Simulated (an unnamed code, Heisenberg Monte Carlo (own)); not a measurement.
## CaRhO3: the spin model worked by hand

Given the computed couplings of CaRhO3, work out by hand what they imply, and check the program's own numbers.

Main program and level: unnamed code; PBE with U = 2 eV on Rh d; plane-wave spin-polarised DFT, collinear, default PAW files, exchange couplings from one run's states.

### 1. The structure

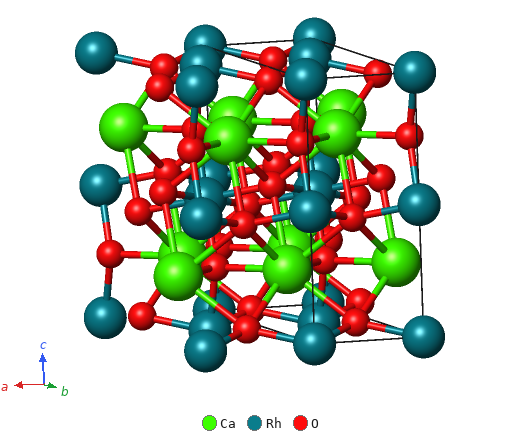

The cell as given, from a free direction (calcium green, rhodium blue, oxygen red). 2×1×1 cells are drawn. This picture shows the conventional cell, with its axes. Some periodic images of atoms are drawn too.

### 2. Given

The input, input.yaml:

```yaml
crystal:
  lattice:
    - [1.5565709103, -4.9009609359, 0.0]
    - [1.5565709103, 4.9009609359, 0.0]
    - [0.0, 0.0, 7.2975860801]
  atoms:
    - { symbol: Ca, position: [0.74983703, 0.25016297, 0.25] }
    - { symbol: Ca, position: [0.25016297, 0.74983703, 0.75] }
    - { symbol: Rh, position: [0.0, 0.0, 0.5], spin: 0.4 }
    - { symbol: Rh, position: [0.0, 0.0, 0.0], spin: 0.4 }
    - { symbol: O, position: [0.07550895, 0.92449105, 0.25] }
    - { symbol: O, position: [0.92449105, 0.07550895, 0.75] }
    - { symbol: O, position: [0.37341133, 0.62658867, 0.44780441] }
    - { symbol: O, position: [0.62658867, 0.37341133, 0.55219559] }
    - { symbol: O, position: [0.37341133, 0.62658867, 0.05219559] }
    - { symbol: O, position: [0.62658867, 0.37341133, 0.94780441] }
magnetization:
  spin_polarized: true
kpoints:
  mp_grid: { grid: [8, 8, 4] }
  band_path:
    path:
      - [0.0, 0.0, 0.0]
      - [-0.5, 0.5, 0.0]
      - [-0.2752182733, 0.7247817267, 0.0]
      - [0.2752182733, 0.2752182733, 0.0]
      - [0.0, 0.0, 0.0]
      - [0.0, 0.0, 0.5]
      - [0.2752182733, 0.2752182733, 0.5]
    npoints: 11
hamiltonian:
  xc: pbe
  hubbard:
    sites: [{ species: Rh, l: d, u_eff: 2.0, starting_ns: occupation_matrices }]
scf:
  occupations: { method: fermi_dirac, width: 0.05 }
  lower_state_search: "off"
output:
  write_bands: true
  eigenstates:
    nscf_kmesh: { grid: [8, 8, 4] }
    top_band: c90
    exchange_couplings: { magnetic: [{ species: Rh }] }
checkpoint:
  read: ground.run
```

On the command line:

```
dft run input.yaml --threads 4 --pin off --max-ram 15360MiB --backend cpu --events-out ev --progress --plain --runs-dir out
```

Numbers of over 12 decimals in the logs are rounded to 6 here.

The program printed:

```text
[...]
k-point 1 ↑: bands = [... 41 lower, 10.0166, 10.1000, 10.9750, 10.9969, 11.0351, 13.7550, 14.2377, 14.3999, ... 7 higher]
  k-point 2 ↑: bands = [... 41 lower, 10.0784, 10.5234, 10.5234, 11.0873, 11.0873, 14.1808, 14.1808, 14.3181, ... 7 higher]
  k-point 62 ↓: bands = [... 41 lower, 10.0483, 11.4316, 11.4316, 11.6030, 11.6030, 14.5253, 14.5253, 14.8416, ... 7 higher]
Occupation matrices written to <dir>
[key lines of the parts left out:]
SCF converged after 14 iterations
Magnetization: 1.9985 μB (45.9992 up, 44.0008 down)
Free energy (F): -19843.342466 eV
Fermi energy:    11.442166 eV
```

The job ended after 6.2 min (4 threads of Arm Neoverse V2, shared host; peak memory 2 GiB).

This run about the ferromagnetic state, at constrained moments, gave the couplings below. The convention is E = −Σ J_ij e_i·e_j over ordered pairs of unit vectors, so every pair counts twice and J > 0 favours parallel moments. The Rh atoms that carry the moments see the same couplings, so one of them stands for all; s is +1 for neighbours whose moment is parallel in this state and −1 for opposed ones.

```tsv
distance (Å)	neighbours z	s	J (meV)
3.11	2	+1	7.38
3.65	2	+1	7.38
4.80	4	+1	0.681
5.14	4	+1	0.0897
6.23	2	+1	-0.273
6.31	8	+1	0.0247
6.77	4	+1	0.0742
7.22	4	+1	-0.0622
7.30	2	+1	-3.4
7.69	8	+1	0.0261
7.93	4	+1	0.227
```

Shells beyond 7.93 Å are left out: from this cut on the running sum stays, over the next shells, within 2.5 % of the sum out to 11.9 Å, so closeness to the program's value is partly built in; the exercise shows the formula.

### 3. Mean-field temperature

In mean field each spin sees h = 2 J₀ m along its own direction, with J₀ = Σ z s J (the 2 comes from counting each pair twice). For classical unit spins m = coth x − 1/x with x = h/k_BT, which is x/3 for small x, so order sets in at k_BT = 2 J₀/3.

| distance (Å) | z × s × J | term (meV) | running J₀ (meV) | 2 J₀/3k_B (K) |
| --- | --- | --- | --- | --- |
| 3.11 | 2 × (+1) × (7.38) | 14.8 | 14.8 | 114 |
| 3.65 | 2 × (+1) × (7.38) | 14.8 | 29.5 | 228 |
| 4.80 | 4 × (+1) × (0.681) | 2.72 | 32.2 | 249 |
| 5.14 | 4 × (+1) × (0.0897) | 0.359 | 32.6 | 252 |
| 6.23 | 2 × (+1) × (-0.273) | -0.546 | 32.1 | 248 |
| 6.31 | 8 × (+1) × (0.0247) | 0.198 | 32.3 | 250 |
| 6.77 | 4 × (+1) × (0.0742) | 0.297 | 32.6 | 252 |
| 7.22 | 4 × (+1) × (-0.0622) | -0.249 | 32.3 | 250 |
| 7.30 | 2 × (+1) × (-3.4) | -6.8 | 25.5 | 197 |
| 7.69 | 8 × (+1) × (0.0261) | 0.209 | 25.7 | 199 |
| 7.93 | 4 × (+1) × (0.227) | 0.908 | 26.6 | 206 |

With k_B = 0.08617 meV/K: T = 2 × 26.62 / (3 × 0.08617) = 206 K. The program, summing all shells, gives 210 K.

### 4. A check against total energies

The energy of a collinear order is −Σ z s J a spin, with the signs s of that order. Summed by program over every pair out to 11.9 Å, against the free energies of self-consistent runs at a smearing of 0.05 eV (meV a magnetic atom, above «ferro ++»; q in fractions of the reciprocal vectors of the smallest cell):

| typed order | from the couplings | self-consistent | largest moment (μB) |
| --- | --- | --- | --- |
| antiferro q=(1/2,1/2,0) +−+− | 2.36 | 2.39 | 0.44 |
| antiferro q=(0,0,1/2) +−+− | 6.05 | 6.58 | 0.42 |
| antiferro q=(1/2,1/2,1/2) +−+− | 7.04 | 7.66 | 0.42 |
| antiferro +− | 34.2 | 31.7 | 0.40 |

### 5. Summary of results

```json
{
 "J₀ from the table": "26.6 meV",
 "mean-field temperature by hand": "206 K",
 "mean-field temperature of the program": "210 K"
}
```

The table gives J₀ = 26.6 meV and a mean-field temperature of 206 K, 2.1 % from the program's value. Summed by distance, the neighbours at 3.11 Å support the order most, with 14.8 meV. The negative terms, 3 of 11, work against the order and lower J₀ by 7.59 meV together. The couplings miss the energies of the other orders by up to 8 %; leaving out the last 1 Å of pairs moves the sums by up to 0.796 meV. Monte Carlo (own code) at these settings puts a heat-capacity peak at 89.9 K, with an order of 0.03 along this pattern at the lowest temperature, so the peak need not be this order's. Mean field leaves out fluctuations and overshoots; the program gave no Tyablikov temperature for this state. The measured 90 K (antiferromagnetic ordering; “NaIrO3 - A pentavalent post-perovskite” (2010, arxiv:1011.5125)) is not set against the computed temperatures: the state computed is of another kind than the measured one, or its couplings lead away from it.

What this leaves open: This exercise is set only for crystals whose listed pairs give the program's mean-field value within 4 %, so that agreement is no test of the method. Temperatures are for classical spins of fixed length. The cell is a computed entry of a database, at its computed volume; whether it is the phase that this substance takes at low temperature was not checked, so the results belong to this structure alone. The self-consistent state leaves out spin–orbit coupling, though moments sit on 4d or 5d atoms. The program's own search for lower states was off in the run that this rests on.

[Logs and program files are shortened in this print: banners, set-up blocks, solver, clock and traceback lines can be left out without a mark of their own.]

[Logs are printed without paths, hosts, clocks, repeated set-up lines and the standing remarks that a program may print on its own settings, such as how far it seeks lower states.]

[Hosts, paths, dates, database ids (printed as entryN), source tags and the programs' standing remarks are cut or masked in the printed files.]

[Where a cell is said to come from a database of computed structures, the database is the Materials Project.]
